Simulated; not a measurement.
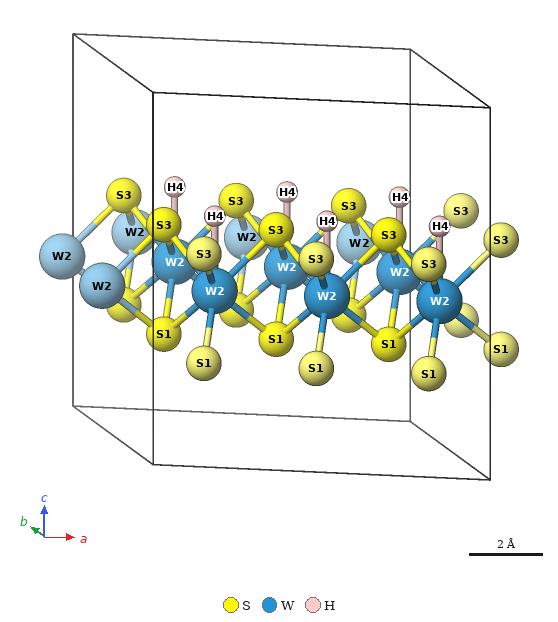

The input geometry (ball-and-stick view of the 3 × 2 repeat of the cell, with the vacuum cut short, seen slightly off an axis; neighbours outside the cell are drawn fainter; atoms are numbered from 1 in the order of the input). An atom can appear more than once, as a periodic image.

Geometry relaxation of WHS2 (part 1 of 3)

The run: geometry relaxation of WHS2 (slab, 4 atoms in the cell). Method and program: DFT PBE+D3(BJ), scalar-relativistic, plane waves, PAW, PAW set soft_1, spin-polarised.

The structure derives from an entry of the Crystallography Open Database. The input holds or restrains some coordinates. Forces given for the steps count only the free coordinates. Figures and captions count atoms from 1; the log counts them from 0 in places.

## Input
```yaml
crystal:
  lattice:
    - [3.1595457497, 0.0, 0.0]
    - [-1.5797728749, 2.7362468836, 0.0]
    - [0.0, 0.0, 18.652128786]
  atoms:
    - { symbol: S, position: [0.3333333333, 0.6666666667, 0.2144527333] }
    - { symbol: W, position: [0.6666666667, 0.3333333333, 0.2989505582] }
    - { symbol: S, position: [0.3333333333, 0.6666666667, 0.3834483918] }
    - { symbol: H, position: [0.6666666667, 1.3333333333, 0.4143550936], spin: 1.0 }
basis:
  ecutwfc: 420
kpoints:
  mp_grid: { grid: [9, 9, 1] }
hamiltonian:
  xc: pbe
  pseudopotentials: { kind: paw, paw: { folder: soft_1 } }
  dispersion: d3bj
scf:
  occupations: { method: gaussian, width: 0.05 }
output:
  forces: true
  eigenvalues: true
  populations: true
magnetization:
  spin_polarized: true
relax:
  adjacent_minimum: "off"
  f_tol: 0.025
  max_steps: 16
  constraints: [{ sites: [0, 1, 2] }, { sites: [3], fix: xy }]
efield:
  axis: 3
  dipole_correction: true
  ramp_width: 0.04
```

Hardware: 1 thread of Arm Neoverse V1, 24 GiB of memory available, shared host.

Launch command:
```bash
dft run input.yaml --threads 1 --pin off --max-ram 3072MiB --backend cpu --events-out ev --progress --plain --runs-dir out
```

## What the program printed
```
Engine: dft, aarch64-unknown-linux-gnu
Pseudopotentials: kind: paw
Pseudopotential: S, paw, valence charge 6, recommended cutoff 420 eV (normal), [file]
Pseudopotential: W, paw, valence charge 14, recommended cutoff 420 eV (normal), [file]
Pseudopotential: H, paw, valence charge 1, recommended cutoff 420 eV (normal), [file]
Functional definition: PBE
  parameter kappa = 0.804
  parameter beta = 0.06672455060314922
  exchange = pbe_x(kappa = kappa, mu = beta*pi^2/3)
  correlation = pbe_c(beta = beta)
Crystal: 4 atoms, lattice volume = 161.253 Å³
Basis set: ecut = 420 eV, 3135 PW (Γ), exchange–correlation on 48×48×250 points (8 copies of the dense FFT grid, shifted against one another)
Bands: 18, of which v1, the nominal top of the filled ones, is band 14 counted from 1 (13 counted from 0)
Symmetry: 6 space group operations
k-points: 12 of 81 (time reversal used)
Non-local potential: S, projectors of the file, l = 0: 2, l = 1: 2, l = 2: 1
Non-local potential: W, projectors of the file, l = 0: 3, l = 1: 2, l = 2: 2, l = 3: 1
Non-local potential: H, projectors of the file, l = 0: 2, l = 1: 1
PAW form: soft (Blöchl's): semilocal exchange-correlation on the pseudo side does not see the compensation charge
PAW one-centre angular grid: S, 110 points (default); XC on 64 Gauss nodes
PAW one-centre angular grid: W, 590 points (default); XC on 64 Gauss nodes
PAW one-centre angular grid: H, 110 points (default); XC on 64 Gauss nodes
Initial density: superposition of atomic densities (neutral atoms: chi_scale 0, normalization atom)
Starting moments: Σ|m| = 1 μB on 1 of 4 sites
Initial wavefunctions: pseudopotential atomic-orbital guess
Functional: x = pbe(κ = 0.804, μ = 0.2195149727645171), c = pbe(β = 0.06672455060314922)
SCF iter   1: F=—  HF=-12206.544179 eV  |F-HF|=—  |Δ(HF+E_count)|=         —  Δρ=1.53e-2 (↑1.40e-2 ↓1.53e-2)  dr2=1.38e0  dr2_m=9.06e-2  M=0.685 μB ∫|m|=0.697 μB  β_m=0.30  ethr=3.10e-3  p=0.000 e·Å  D=1.66e-6 V/Å  ΔV_dip=-0.00 eV  dr2_dipole=5.61e-2  V_vac-E_F(+/−)=4.93/4.93 eV  ⟨swp⟩=10.8  Hψ=3423  notcnv=0
efield: sawtooth ramp at fractional position 0.7944 (placed from the atoms, in the widest stretch of the axis that holds none; the zero of the levels goes with the place), width 0.0400; the density the first Hamiltonian is built on has a dipole p = 0.000 e·Å; the dipole correction subtracts the counter field D = 1.66e-6 V/Å, which shifts the + side's vacuum level by -0.00 eV against the − side's; the planar-averaged density in the ramp window peaks in size at 1.7e-6 e/Å³
preconditioner: auto → LDOS  [metal: Δε(μ)=0.027 eV  Ē_g=9.272 eV  σ=0.050 eV  W_gap=0.29  n_scr=12 (ndim 8)  ℏωp=12.7 eV  f_vac=0.621  D(μ)=2.89/eV (n_scr^D=10)]
spin=Collinear: LDOS preconditioning applied to the charge; magnetization (m = ρ↑ − ρ↓) channel mixes plain (no charge-response kernel on spin).
SCF iter   2: F=—  HF=-12206.436741 eV  |F-HF|=—  |Δ(HF+E_count)|=   1.07e-1  Δρ=1.12e-2 (↑9.73e-3 ↓1.12e-2)  dr2=5.86e-1  dr2_m=6.49e-2  M=0.674 μB ∫|m|=0.688 μB  β_m=0.30  ethr=3.10e-3  p=-0.001 e·Å  D=-1.39e-3 V/Å  ΔV_dip=0.03 eV  dr2_dipole=3.70e-2  V_vac-E_F(+/−)=4.79/4.76 eV  ⟨swp⟩=2.4  Hψ=822  notcnv=0  defer=8  κ⁻¹=1.0e0(r=1)
SCF iter   3: F=—  HF=-12206.402814 eV  |F-HF|=—  |Δ(HF+E_count)|=   3.39e-2  Δρ=7.05e-3 (↑6.00e-3 ↓7.05e-3)  dr2=9.89e-2  dr2_m=4.81e-2  M=0.658 μB ∫|m|=0.671 μB  β_m=0.30  ethr=2.17e-3  p=-0.002 e·Å  D=-2.63e-3 V/Å  ΔV_dip=0.05 eV  dr2_dipole=1.58e-2  V_vac-E_F(+/−)=4.46/4.41 eV  ⟨swp⟩=2.5  Hψ=760  notcnv=0  defer=8  κ⁻¹=5.5e-3(r=2)
SCF iter   4: F=—  HF=-12206.446000 eV  |F-HF|=—  |Δ(HF+E_count)|=   4.32e-2  Δρ=5.01e-3 (↑4.51e-3 ↓5.01e-3)  dr2=3.08e-2  dr2_m=3.17e-2  M=0.638 μB ∫|m|=0.652 μB  β_m=0.30  ethr=3.66e-4  p=0.000 e·Å  D=1.20e-4 V/Å  ΔV_dip=-0.00 eV  dr2_dipole=6.66e-3  V_vac-E_F(+/−)=4.30/4.30 eV  ⟨swp⟩=3.0  Hψ=838  notcnv=0  defer=7  κ⁻¹=3.1e-3(r=3)
SCF iter   5: F=—  HF=-12206.472659 eV  |F-HF|=—  |Δ(HF+E_count)|=   2.67e-2  Δρ=3.95e-3 (↑3.95e-3 ↓3.93e-3)  dr2=8.16e-3  dr2_m=2.13e-2  M=0.618 μB ∫|m|=0.633 μB  β_m=0.30  ethr=1.14e-4  p=0.002 e·Å  D=1.86e-3 V/Å  ΔV_dip=-0.03 eV  dr2_dipole=2.05e-3  V_vac-E_F(+/−)=4.15/4.19 eV  ⟨swp⟩=2.4  Hψ=808  notcnv=0  defer=7  κ⁻¹=1.2e-3(r=4)
SCF iter   6: F=—  HF=-12206.491071 eV  |F-HF|=—  |Δ(HF+E_count)|=   1.84e-2  Δρ=3.11e-3 (↑3.07e-3 ↓3.11e-3)  dr2=7.97e-4  dr2_m=1.40e-2  M=0.600 μB ∫|m|=0.616 μB  β_m=0.30  ethr=3.02e-5  p=0.006 e·Å  D=6.86e-3 V/Å  ΔV_dip=-0.13 eV  dr2_dipole=1.02e-4  V_vac-E_F(+/−)=4.06/4.19 eV  ⟨swp⟩=2.2  Hψ=738  notcnv=0  defer=7  κ⁻¹=8.3e-5(r=5)
SCF iter   7: F=—  HF=-12206.502577 eV  |F-HF|=—  |Δ(HF+E_count)|=   1.15e-2  Δρ=2.53e-3 (↑2.49e-3 ↓2.53e-3)  dr2=7.06e-4  dr2_m=9.21e-3  M=0.582 μB ∫|m|=0.599 μB  β_m=0.30  ethr=2.95e-6  p=0.008 e·Å  D=8.84e-3 V/Å  ΔV_dip=-0.16 eV  dr2_dipole=4.68e-5  V_vac-E_F(+/−)=4.04/4.21 eV  ⟨swp⟩=3.5  Hψ=1000  notcnv=0  defer=7  κ⁻¹=3.4e-5(r=6)
SCF iter   8: F=—  HF=-12206.510138 eV  |F-HF|=—  |Δ(HF+E_count)|=   7.56e-3  Δρ=2.06e-3 (↑2.05e-3 ↓2.06e-3)  dr2=2.05e-4  dr2_m=6.20e-3  M=0.566 μB ∫|m|=0.584 μB  β_m=1.20  ethr=2.61e-6  p=0.010 e·Å  D=1.10e-2 V/Å  ΔV_dip=-0.21 eV  dr2_dipole=7.14e-6  V_vac-E_F(+/−)=4.02/4.23 eV  ⟨swp⟩=2.5  Hψ=691  notcnv=0  defer=7
Mixer restart at iter 8: flushing history
spin-set hold released at iteration 8 (site moments contracting): the magnetisation degrees of freedom join the quasi-Newton model from the next iteration; the mixer history was flushed
SCF iter   9: F=—  HF=-12206.523514 eV  |F-HF|=—  |Δ(HF+E_count)|=   1.34e-2  Δρ=1.04e-3 (↑1.04e-3 ↓8.51e-4)  dr2=1.06e-3  dr2_m=1.23e-3  M=0.482 μB ∫|m|=0.506 μB  β_m=0.38  ethr=7.58e-7  p=0.010 e·Å  D=1.13e-2 V/Å  ΔV_dip=-0.21 eV  dr2_dipole=2.06e-4  V_vac-E_F(+/−)=4.02/4.23 eV  ⟨swp⟩=4.1  Hψ=1188  notcnv=0  defer=7
density mixer auto → msr1: a metal under ldos (density of states about μ 1.07 of a free-electron gas's, 12 screened modes)
SCF iter  10: F=—  HF=-12206.525204 eV  |F-HF|=—  |Δ(HF+E_count)|=   1.69e-3  Δρ=1.03e-3 (↑1.03e-3 ↓8.10e-4)  dr2=1.19e-3  dr2_m=1.17e-3  M=0.456 μB ∫|m|=0.480 μB  β_m=0.69  ethr=7.58e-7  p=0.010 e·Å  D=1.16e-2 V/Å  ΔV_dip=-0.22 eV  dr2_dipole=2.57e-4  V_vac-E_F(+/−)=4.02/4.24 eV  ⟨swp⟩=2.1  Hψ=695  notcnv=0  defer=6
SCF iter  11: F=—  HF=-12206.527021 eV  |F-HF|=—  |Δ(HF+E_count)|=   1.82e-3  Δρ=1.03e-3 (↑1.03e-3 ↓7.83e-4)  dr2=1.47e-3  dr2_m=1.14e-3  M=0.417 μB ∫|m|=0.442 μB  β_m=0.83  ethr=7.58e-7  p=0.011 e·Å  D=1.21e-2 V/Å  ΔV_dip=-0.23 eV  dr2_dipole=3.22e-4  V_vac-E_F(+/−)=4.02/4.25 eV  ⟨swp⟩=2.6  Hψ=700  notcnv=0  defer=6
SCF iter  12: F=-12206.536045 eV  HF=-12206.533609 eV  |F-HF|=2.44e-3  |Δ(HF+E_count)|=   6.59e-3  Δρ=1.67e-3 (↑1.67e-3 ↓1.35e-3)  dr2=1.69e-3  dr2_m=3.29e-3  M=0.223 μB ∫|m|=0.256 μB  β_m=0.30  ethr=7.58e-7  p=0.012 e·Å  D=1.32e-2 V/Å  ΔV_dip=-0.25 eV  dr2_dipole=4.40e-4  V_vac-E_F(+/−)=4.02/4.26 eV  ⟨swp⟩=3.4  Hψ=1006  notcnv=0  defer=6
SCF iter  13: F=-12206.545274 eV  HF=-12206.543627 eV  |F-HF|=1.65e-3  |Δ(HF+E_count)|=   1.00e-2  Δρ=1.66e-3 (↑1.66e-3 ↓1.29e-3)  dr2=2.26e-3  dr2_m=3.10e-3  M=0.091 μB ∫|m|=0.127 μB  β_m=0.44  ethr=7.58e-7  p=0.013 e·Å  D=1.42e-2 V/Å  ΔV_dip=-0.26 eV  dr2_dipole=5.32e-4  V_vac-E_F(+/−)=4.02/4.28 eV  ⟨swp⟩=3.5  Hψ=1067  notcnv=0  defer=5
SCF iter  14: F=-12206.550016 eV  HF=-12206.549975 eV  |F-HF|=4.15e-5  |Δ(HF+E_count)|=   6.35e-3  Δρ=6.07e-4 (↑6.07e-4 ↓5.33e-4)  dr2=6.04e-4  dr2_m=3.32e-4  M=-0.017 μB ∫|m|=0.018 μB  β_m=0.69  ethr=7.58e-7  p=0.015 e·Å  D=1.71e-2 V/Å  ΔV_dip=-0.32 eV  dr2_dipole=3.08e-7  V_vac-E_F(+/−)=4.06/4.38 eV  ⟨swp⟩=4.2  Hψ=1257  notcnv=0  defer=4
SCF iter  15: F=-12206.548454 eV  HF=-12206.548905 eV  |F-HF|=4.51e-4  |Δ(HF+E_count)|=   1.07e-3  Δρ=8.28e-4 (↑8.28e-4 ↓4.96e-4)  dr2=1.24e-3  dr2_m=5.72e-4  M=0.084 μB ∫|m|=0.099 μB  β_m=0.69  ethr=7.58e-7  p=0.013 e·Å  D=1.51e-2 V/Å  ΔV_dip=-0.28 eV  dr2_dipole=2.33e-4  V_vac-E_F(+/−)=4.04/4.32 eV  ⟨swp⟩=3.6  Hψ=1131  notcnv=0  defer=5  recentre
SCF iter  16: F=-12206.544204 eV  HF=-12206.541375 eV  |F-HF|=2.83e-3  |Δ(HF+E_count)|=   7.53e-3  Δρ=1.93e-3 (↑1.93e-3 ↓1.59e-3)  dr2=2.54e-3  dr2_m=4.37e-3  M=0.108 μB ∫|m|=0.141 μB  β_m=0.69  ethr=7.58e-7  p=0.012 e·Å  D=1.39e-2 V/Å  ΔV_dip=-0.26 eV  dr2_dipole=5.18e-4  V_vac-E_F(+/−)=4.01/4.27 eV  ⟨swp⟩=3.5  Hψ=1042  notcnv=0  defer=5  recentre
SCF iter  17: F=-12206.550197 eV  HF=-12206.550334 eV  |F-HF|=1.37e-4  |Δ(HF+E_count)|=   8.96e-3  Δρ=1.21e-4 (↑9.26e-5 ↓1.21e-4)  dr2=1.50e-4  dr2_m=3.17e-6  M=0.015 μB ∫|m|=0.016 μB  β_m=0.83  ethr=7.58e-7  p=0.014 e·Å  D=1.61e-2 V/Å  ΔV_dip=-0.30 eV  dr2_dipole=2.22e-5  V_vac-E_F(+/−)=4.07/4.37 eV  ⟨swp⟩=4.4  Hψ=1244  notcnv=0  defer=5
SCF iter  18: F=-12206.550301 eV  HF=-12206.550330 eV  |F-HF|=2.90e-5  |Δ(HF+E_count)|=   4.12e-6  Δρ=8.24e-5 (↑3.82e-5 ↓8.24e-5)  dr2=3.92e-5  dr2_m=2.06e-6  M=-0.003 μB ∫|m|=0.004 μB  β_m=0.92  ethr=5.56e-7  p=0.014 e·Å  D=1.62e-2 V/Å  ΔV_dip=-0.30 eV  dr2_dipole=1.18e-6  V_vac-E_F(+/−)=4.07/4.37 eV  ⟨swp⟩=2.2  Hψ=712  notcnv=0  defer=5
SCF iter  19: F=-12206.550321 eV  HF=-12206.550328 eV  |F-HF|=6.74e-6  |Δ(HF+E_count)|=   2.13e-6  Δρ=3.73e-5 (↑2.08e-5 ↓3.73e-5)  dr2=8.18e-6  dr2_m=6.63e-7  M=-0.014 μB ∫|m|=0.015 μB  β_m=0.88  ethr=5.79e-8  p=0.014 e·Å  D=1.59e-2 V/Å  ΔV_dip=-0.30 eV  dr2_dipole=1.71e-6  V_vac-E_F(+/−)=4.08/4.37 eV  ⟨swp⟩=8.5  Hψ=2463  notcnv=0
SCF iter  20: F=-12206.550327 eV  HF=-12206.550328 eV  |F-HF|=1.10e-6  |Δ(HF+E_count)|=   2.85e-7  Δρ=1.77e-5 (↑9.75e-6 ↓1.77e-5)  dr2=1.73e-6  dr2_m=1.59e-7  M=-0.019 μB ∫|m|=0.020 μB  β_m=0.89  ethr=3.03e-8  p=0.014 e·Å  D=1.59e-2 V/Å  ΔV_dip=-0.30 eV  dr2_dipole=1.67e-7  V_vac-E_F(+/−)=4.08/4.37 eV  ⟨swp⟩=6.5  Hψ=1907  notcnv=0
SCF iter  21: F=-12206.550328 eV  HF=-12206.550328 eV  |F-HF|=3.01e-8  |Δ(HF+E_count)|=   2.78e-8  Δρ=7.88e-6 (↑5.78e-6 ↓7.88e-6)  dr2=1.66e-7  dr2_m=4.45e-8  M=-0.021 μB ∫|m|=0.022 μB  β_m=0.91  ethr=6.42e-9  p=0.014 e·Å  D=1.59e-2 V/Å  ΔV_dip=-0.30 eV  dr2_dipole=2.85e-8  V_vac-E_F(+/−)=4.08/4.37 eV  ⟨swp⟩=5.3  Hψ=1709  notcnv=0
SCF iter  22: F=-12206.550328 eV  HF=-12206.550328 eV  |F-HF|=1.31e-8  |Δ(HF+E_count)|=   3.62e-8  Δρ=6.49e-6 (↑5.67e-6 ↓6.49e-6)  dr2=6.16e-8  dr2_m=4.95e-8  M=-0.021 μB ∫|m|=0.022 μB  β_m=0.88  ethr=6.16e-10  p=0.014 e·Å  D=1.59e-2 V/Å  ΔV_dip=-0.30 eV  dr2_dipole=1.22e-8  V_vac-E_F(+/−)=4.08/4.37 eV  ⟨swp⟩=3.0  Hψ=1026  notcnv=0
SCF iter  23: F=-12206.550329 eV  HF=-12206.550328 eV  |F-HF|=3.79e-8  |Δ(HF+E_count)|=   7.48e-8  Δρ=5.98e-6 (↑5.50e-6 ↓5.98e-6)  dr2=1.89e-8  dr2_m=4.72e-8  M=-0.021 μB ∫|m|=0.022 μB  β_m=0.94  ethr=2.28e-10  p=0.014 e·Å  D=1.59e-2 V/Å  ΔV_dip=-0.30 eV  dr2_dipole=3.68e-9  V_vac-E_F(+/−)=4.08/4.37 eV  ⟨swp⟩=2.0  Hψ=843  notcnv=0
SCF iter  24: F=-12206.550329 eV  HF=-12206.550329 eV  |F-HF|=4.31e-8  |Δ(HF+E_count)|=   1.46e-7  Δρ=4.84e-6 (↑4.67e-6 ↓4.84e-6)  dr2=5.42e-9  dr2_m=3.27e-8  M=-0.020 μB ∫|m|=0.021 μB  β_m=0.97  ethr=7.01e-11  p=0.014 e·Å  D=1.59e-2 V/Å  ΔV_dip=-0.30 eV  dr2_dipole=3.25e-10  V_vac-E_F(+/−)=4.08/4.37 eV  ⟨swp⟩=3.2  Hψ=1011  notcnv=0
SCF iter  25: F=-12206.550329 eV  HF=-12206.550329 eV  |F-HF|=3.07e-8  |Δ(HF+E_count)|=   2.37e-7  Δρ=4.25e-6 (↑4.02e-6 ↓4.25e-6)  dr2=2.83e-9  dr2_m=2.50e-8  M=-0.019 μB ∫|m|=0.020 μB  β_m=0.98  ethr=2.01e-11  p=0.014 e·Å  D=1.59e-2 V/Å  ΔV_dip=-0.30 eV  dr2_dipole=3.12e-13  V_vac-E_F(+/−)=4.08/4.37 eV  ⟨swp⟩=4.3  Hψ=1337  notcnv=0
SCF iter  26: F=-12206.550329 eV  HF=-12206.550329 eV  |F-HF|=2.03e-8  |Δ(HF+E_count)|=   3.42e-7  Δρ=3.36e-6 (↑3.36e-6 ↓3.29e-6)  dr2=3.76e-9  dr2_m=1.59e-8  M=-0.017 μB ∫|m|=0.017 μB  β_m=0.99  ethr=1.05e-11  p=0.014 e·Å  D=1.59e-2 V/Å  ΔV_dip=-0.30 eV  dr2_dipole=2.95e-10  V_vac-E_F(+/−)=4.08/4.37 eV  ⟨swp⟩=5.3  Hψ=1583  notcnv=0
SCF iter  27: F=-12206.550330 eV  HF=-12206.550330 eV  |F-HF|=4.82e-9  |Δ(HF+E_count)|=   4.64e-7  Δρ=2.32e-6 (↑2.09e-6 ↓2.32e-6)  dr2=5.85e-9  dr2_m=6.60e-9  M=-0.013 μB ∫|m|=0.013 μB  β_m=1.00  ethr=1.05e-11  p=0.014 e·Å  D=1.59e-2 V/Å  ΔV_dip=-0.30 eV  dr2_dipole=1.28e-9  V_vac-E_F(+/−)=4.08/4.37 eV  ⟨swp⟩=5.9  Hψ=1779  notcnv=0
SCF iter  28: F=-12206.550330 eV  HF=-12206.550330 eV  |F-HF|=3.58e-9  |Δ(HF+E_count)|=   2.50e-7  Δρ=1.65e-6 (↑1.29e-6 ↓1.65e-6)  dr2=2.62e-9  dr2_m=2.86e-9  M=-0.009 μB ∫|m|=0.010 μB  ethr=1.05e-11  p=0.014 e·Å  D=1.59e-2 V/Å  ΔV_dip=-0.30 eV  dr2_dipole=2.87e-10  V_vac-E_F(+/−)=4.08/4.37 eV  ⟨swp⟩=5.9  Hψ=1714  notcnv=0
at 3 of the mixer's solves, the last at iteration 13, it left a direction of its history that read negative out of its fit and stepped the other way along it
SCF 1 converged in 28 iterations: F = -12206.550330 eV  dr2 = 2.62e-9
  greatest PAW one-centre occupation: 0.999 electrons in one spin orbital (limit 2), on the W atom at site 1 (counted from 0), in its partial waves of l = 0
```
